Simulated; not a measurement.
# C₂H₁₃GaSi₃: single points with varied inputs

Aim: run C₂H₁₃GaSi₃ under a spread of inputs, and see what each costs and gives.

The runs use an electronic-structure code, Gaussian basis; the settings change from run to run.

## 1. The geometry

The structure was relaxed beforehand with PBE0-D4 in a triple-zeta def2 set.

SMILES `[SiH3]CC[SiH2][SiH2][GaH2]`, 19 atoms, charge 0, spin multiplicity 1.

Atoms are counted from 1 here; the program's logs count them from 0.

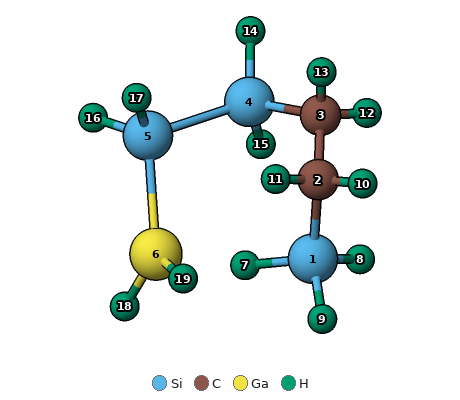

The structure; silicon blue, carbon brown, gallium yellow, hydrogen teal; atoms are numbered from 1 in the order of the file.

## 2. B2PLYP/6-31G*

File in.yaml:

```yaml
crystal:
  periodic: [false, false, false]
  atoms:
    - {symbol: Si, position_ang: [-1.524077, -1.276633, -0.105085]}
    - {symbol: C, position_ang: [0.003673, -1.306298, 0.974420]}
    - {symbol: C, position_ang: [1.343773, -1.289363, 0.229604]}
    - {symbol: Si, position_ang: [1.616888, 0.150698, -0.969937]}
    - {symbol: Si, position_ang: [0.785746, 2.149014, -0.085539]}
    - {symbol: Ga, position_ang: [-1.599900, 1.872735, 0.158287]}
    - {symbol: H, position_ang: [-1.679399, 0.076764, -0.781365]}
    - {symbol: H, position_ang: [-1.418876, -2.219674, -1.248659]}
    - {symbol: H, position_ang: [-2.771787, -1.524767, 0.653477]}
    - {symbol: H, position_ang: [-0.071730, -2.199913, 1.605836]}
    - {symbol: H, position_ang: [-0.070291, -0.454986, 1.660071]}
    - {symbol: H, position_ang: [1.469789, -2.214632, -0.343141]}
    - {symbol: H, position_ang: [2.164305, -1.269673, 0.954709]}
    - {symbol: H, position_ang: [3.062194, 0.197582, -1.329724]}
    - {symbol: H, position_ang: [0.854703, -0.119218, -2.226775]}
    - {symbol: H, position_ang: [1.147886, 3.265526, -1.005191]}
    - {symbol: H, position_ang: [1.452097, 2.410031, 1.225275]}
    - {symbol: H, position_ang: [-2.616654, 2.449200, -0.890830]}
    - {symbol: H, position_ang: [-2.148332, 1.303576, 1.524543]}
basis:
  gaussian: {orbitals: "6-31G*"}
hamiltonian: {xc: {name: B2PLYP}}
```

Started as:

```console
$ dft run in.yaml --threads 2 --pin off --events-out ev --progress --plain --max-ram 22528MiB --backend cpu
```

Output:

```text
Functional definition: B2PLYP
  name "B2PLYP"
  cite "Grimme, J. Chem. Phys. 124, 034108 (2006) doi:10.1063/1.2148954"
  cite "Becke, Phys. Rev. A 38, 3098 (1988) doi:10.1103/PhysRevA.38.3098"
  cite "Lee, Yang & Parr, Phys. Rev. B 37, 785 (1988) doi:10.1103/PhysRevB.37.785"
  parameter a = 0.53
  parameter c = 0.27
  exchange = (1 - a)*b88_x + a*exact_x
  correlation = (1 - c)*lyp_c + c*(mp2_os + mp2_ss)
1509 factors; integrals over basis functions are off by at most 8.0e-4 eV
mean field evaluation 1: about -78252.7818 eV, gradient 3.5e1 eV
mean field evaluation 2: about -78253.3501 eV, gradient 3.5e1 eV
mean field evaluation 4: about -78256.2507 eV, gradient 2.8e0 eV
mean field evaluation 8: about -78256.2755 eV, gradient 2.8e-1 eV
mean field evaluation 16: about -78256.2756 eV, gradient 5.8e-5 eV
mean field -78256.27564886 eV, -2875.8650860869 hartree, gradient 3.1e-6 eV, S^2 0.000000; 0 other end points of the search recorded, 0 dependent functions left out
26 core orbitals not correlated: weight in the atoms' cores, before any rotation towards them, 1.000 or more for the frozen orbitals, at most 0.000 for the correlated occupied ones
reference -78256.27586983 eV, -2875.8650942072 hartree; 23, 23 occupied and 99, 99 virtual orbitals, 1509 factors
second order -25.57392245 eV of doubles, -0.00000000 eV of singles
Total energy: -78263.18082889 eV, -2876.1188467724 hartree
```

It took 8.5 s on 2 threads of AMD EPYC 7R13, shared host.

## 3. RPA/def2-TZVP

This run has relativity set to scalar, correlated electrons set to all, the search for lower states set to full.

in.yaml, as its differences from that of step 2:

```diff
@@ -23,3 +23,5 @@
 basis:
-  gaussian: {orbitals: "6-31G*"}
-hamiltonian: {xc: {name: B2PLYP}}
+  gaussian: {orbitals: def2-TZVP}
+hamiltonian: {xc: {name: HF}, pseudopotentials: {relativity: scalar}}
+correlation: {method: rpa, electrons: all}
+scf: {lower_state_search: full}
```

Started as:

```console
$ dft run in.yaml --threads 2 --pin off --events-out ev --progress --plain --max-ram 22528MiB --backend cuda --devices 0, --max-vram 18GiB
```

Output:

```text
Functional definition: HF
  name "HF"
  cite "Fock, Z. Phys. 61, 126 (1930) doi:10.1007/BF01340294"
  parent pbe
  exchange = exact_x
  correlation = 0
2020 factors; integrals over basis functions are off by at most 1.2e-3 eV
mean field evaluation 1: about -78639.5790 eV, gradient 3.4e1 eV
mean field evaluation 2: about -78639.8020 eV, gradient 3.4e1 eV
mean field evaluation 4: about -78644.1545 eV, gradient 5.2e0 eV
mean field evaluation 8: about -78644.2588 eV, gradient 3.9e-1 eV
mean field -78644.25941033 eV, -2890.1232263361 hartree, gradient 2.9e-6 eV, S^2 0.000000; 0 other end points of the search recorded, 0 dependent functions left out
reference -78644.25941033 eV, -2890.1232263361 hartree; 49, 49 occupied and 250, 250 virtual orbitals, 2020 factors
Total energy: -78691.68279818 eV, -2891.8660036949 hartree
Relativity: scalar
```

Wall time 2.7 s (1 × H100 (card shared with other runs) with 2 threads of AMD EPYC 7R13, shared host); peak host memory 1.5 GiB.

## 4. SPW92/6-31G

Options: density fitting with def2-universal-jkfit, a point charge of -1.00 e beside it, relativity set to none, the search for lower states set to full.

in.yaml, as its differences from that of step 3:

```diff
@@ -23,5 +23,4 @@
 basis:
-  gaussian: {orbitals: def2-TZVP}
-hamiltonian: {xc: {name: HF}, pseudopotentials: {relativity: scalar}}
-correlation: {method: rpa, electrons: all}
+  gaussian: {orbitals: 6-31G, fitting: {mean_field: def2-universal-jkfit}, point_charges: [{charge: -1.00, position_ang: [6.488, 0.290, 1.000]}]}
+hamiltonian: {xc: {name: SPW92}, pseudopotentials: {relativity: none}}
 scf: {lower_state_search: full}
```

Started as:

```console
$ dft run in.yaml --threads 2 --pin off --events-out ev --progress --plain --max-ram 22528MiB --backend cpu
```

Output:

```text
Functional definition: SPW92
  name "SPW92"
  cite "Dirac, Proc. Camb. Phil. Soc. 26, 376 (1930) doi:10.1017/S0305004100016108"
  cite "Slater, Phys. Rev. 81, 385 (1951) doi:10.1103/PhysRev.81.385"
  cite "Perdew & Wang, Phys. Rev. B 45, 13244 (1992) doi:10.1103/PhysRevB.45.13244"
  exchange = slater_x
  correlation = pw_c
1034 factors; integrals over basis functions are off by at most 7.6e-2 eV
mean field evaluation 1: about -78073.8832 eV, gradient 6.2e1 eV
mean field evaluation 2: about -78073.8803 eV, gradient 6.2e1 eV
mean field evaluation 4: about -78082.5571 eV, gradient 1.1e1 eV
mean field evaluation 8: about -78083.0659 eV, gradient 7.0e-2 eV
mean field evaluation 16: about -78083.0660 eV, gradient 2.1e-5 eV
mean field -78083.06600058 eV, -2869.4997489184 hartree, gradient 2.1e-5 eV, S^2 0.000000; 0 other end points of the search recorded, 0 dependent functions left out
reference -78083.06605743 eV, -2869.4997510075 hartree; 49, 49 occupied and 63, 63 virtual orbitals, 1034 factors
Total energy: -78083.06605743 eV, -2869.4997510075 hartree
```

Wall time 1.4 s (2 threads of AMD EPYC 7R13, shared host).

## 5. B3LYP/def2-TZVPP

Set apart from the defaults: high accuracy, the search for lower states set to full.

in.yaml, as its differences from that of step 4:

```diff
@@ -23,4 +23,6 @@
 basis:
-  gaussian: {orbitals: 6-31G, fitting: {mean_field: def2-universal-jkfit}, point_charges: [{charge: -1.00, position_ang: [6.488, 0.290, 1.000]}]}
-hamiltonian: {xc: {name: SPW92}, pseudopotentials: {relativity: none}}
+  gaussian: {orbitals: def2-TZVPP}
+hamiltonian: {xc: {name: B3LYP}}
+accuracy: high
 scf: {lower_state_search: full}
+output: {forces: true}
```

Started as:

```console
$ dft run in.yaml --threads 2 --pin off --events-out ev --progress --plain --max-ram 22528MiB --backend cuda --devices 0, --max-vram 18GiB
```

Output (excerpt; [...] marks lines left out):

```text
Functional definition: B3LYP
  name "B3LYP"
  cite "Stephens, Devlin, Chabalowski & Frisch, J. Phys. Chem. 98, 11623 (1994) doi:10.1021/j100096a001"
  cite "Becke, Phys. Rev. A 38, 3098 (1988) doi:10.1103/PhysRevA.38.3098"
  cite "Lee, Yang & Parr, Phys. Rev. B 37, 785 (1988) doi:10.1103/PhysRevB.37.785"
  cite "Vosko, Wilk & Nusair, Can. J. Phys. 58, 1200 (1980) doi:10.1139/p80-159"
[...]
7476 factors; integrals over basis functions are off by at most 3.9e-8 eV
[...]
mean field -78301.59228738 eV, -2877.5304418359 hartree, gradient 4.1e-8 eV, S^2 0.000000; 0 other end points of the search recorded, 0 dependent functions left out
[...]
reference -78301.59234744 eV, -2877.5304440428 hartree; 49, 49 occupied and 369, 369 virtual orbitals, 7476 factors
Total energy: -78301.59234744 eV, -2877.5304440428 hartree
[...]
Atom 9 at    -0.071730    -2.199913     1.605836 Å, force     0.010198     0.047623    -0.019863 eV/Å
Atom 10 at    -0.070291    -0.454986     1.660071 Å, force     0.021583    -0.097695    -0.023701 eV/Å
Atom 11 at     1.469789    -2.214632    -0.343141 Å, force     0.004012     0.034802     0.052109 eV/Å
Atom 12 at     2.164305    -1.269673     0.954709 Å, force    -0.036426    -0.023531    -0.035800 eV/Å
Atom 13 at     3.062194     0.197582    -1.329724 Å, force    -0.074876    -0.008701     0.011720 eV/Å
Atom 14 at     0.854703    -0.119218    -2.226775 Å, force     0.066610     0.012167     0.064735 eV/Å
Atom 15 at     1.147886     3.265526    -1.005191 Å, force    -0.015271    -0.048155     0.057279 eV/Å
Atom 16 at     1.452097     2.410031     1.225275 Å, force    -0.031316     0.002731    -0.070311 eV/Å
Atom 17 at    -2.616654     2.449200    -0.890830 Å, force    -0.015567     0.008601     0.013646 eV/Å
Atom 18 at    -2.148332     1.303576     1.524543 Å, force    -0.017501     0.034323    -0.010896 eV/Å
Dipole moment:     0.096528    -0.446052     0.162565 e Å
```

Wall time 13 s (1 × H100 (card shared with other runs) with 2 threads of AMD EPYC 7R13, shared host); peak host memory 1.9 GiB.

Largest force 0.329 eV/Å, dipole 2.33 D.

## 6. wB97X-V/aug-pcseg-2

Options: charge +1, multiplicity 2, density fitting with def2-universal-jkfit, a grid of angular degree 47, the search for lower states set to off.

in.yaml, as its differences from that of step 5:

```diff
@@ -23,6 +23,7 @@
 basis:
-  gaussian: {orbitals: def2-TZVPP}
-hamiltonian: {xc: {name: B3LYP}}
-accuracy: high
-scf: {lower_state_search: full}
+  gaussian: {orbitals: aug-pcseg-2, fitting: {mean_field: def2-universal-jkfit}, final_grid: {core_spheres: 20, valence_spheres: 16, degree: 47}}
+total_charge: 1
+magnetization: {spin_polarized: true, initial_magnetization: 1}
+hamiltonian: {xc: {name: wB97X-V}}
+scf: {lower_state_search: off}
 output: {forces: true}
```

The command is unchanged.

Output (excerpt; [...] marks lines left out):

```text
Functional definition: wB97X-V
  name "wB97X-V"
  cite "Mardirossian & Head-Gordon, Phys. Chem. Chem. Phys. 16, 9904 (2014) doi:10.1039/C3CP54374A"
  cite "Becke, J. Chem. Phys. 107, 8554 (1997) doi:10.1063/1.475007"
  cite "Vydrov & Van Voorhis, J. Chem. Phys. 133, 244103 (2010) doi:10.1063/1.3521275"
[...]
      + integral(e_c_pw_opposite_spin*poly(b97_u_opposite, cos0, cos1)) + vv10(b, c)
[...]
1034 factors; integrals over basis functions are off by at most 1.2e0 eV
1034 factors; integrals over basis functions are off by at most 9.1e-3 eV
[...]
mean field -78281.84427329 eV, -2876.8047157036 hartree, gradient 6.4e-6 eV, S^2 0.760235; 0 other end points of the search recorded, 0 dependent functions left out
[...]
reference -78281.84426947 eV, -2876.8047155633 hartree; 49, 48 occupied and 551, 552 virtual orbitals, 1034 factors
Total energy: -78281.84426947 eV, -2876.8047155633 hartree
[...]
Atom 11 at     1.469789    -2.214632    -0.343141 Å, force     0.036311     0.079389    -0.150022 eV/Å
Atom 12 at     2.164305    -1.269673     0.954709 Å, force     0.005161    -0.037277    -0.004480 eV/Å
Atom 13 at     3.062194     0.197582    -1.329724 Å, force    -0.092171     0.645248     0.211349 eV/Å
Atom 14 at     0.854703    -0.119218    -2.226775 Å, force    -0.013738     0.280079     0.162018 eV/Å
Atom 15 at     1.147886     3.265526    -1.005191 Å, force    -0.330675    -0.011818     0.142463 eV/Å
Atom 16 at     1.452097     2.410031     1.225275 Å, force    -0.377596     0.058472    -0.033187 eV/Å
Atom 17 at    -2.616654     2.449200    -0.890830 Å, force     0.679117     0.238415    -0.123350 eV/Å
Atom 18 at    -2.148332     1.303576     1.524543 Å, force     0.677813     0.210498    -0.007227 eV/Å
Dipole moment:     0.334670     0.135689     0.063514 e Å
Checks for a lower state left out: stability, starts, cluster_reference, orbital_swaps, neighbouring_geometries, increment
```

Run time: 8 s. Hardware: 1 × H100 (card shared with other runs) with 2 threads of AMD EPYC 7R13, shared host; peak host memory 1.4 GiB.

Largest force 2.654 eV/Å, ⟨S²⟩ 0.760.

(Continued in part 2 of 2.)
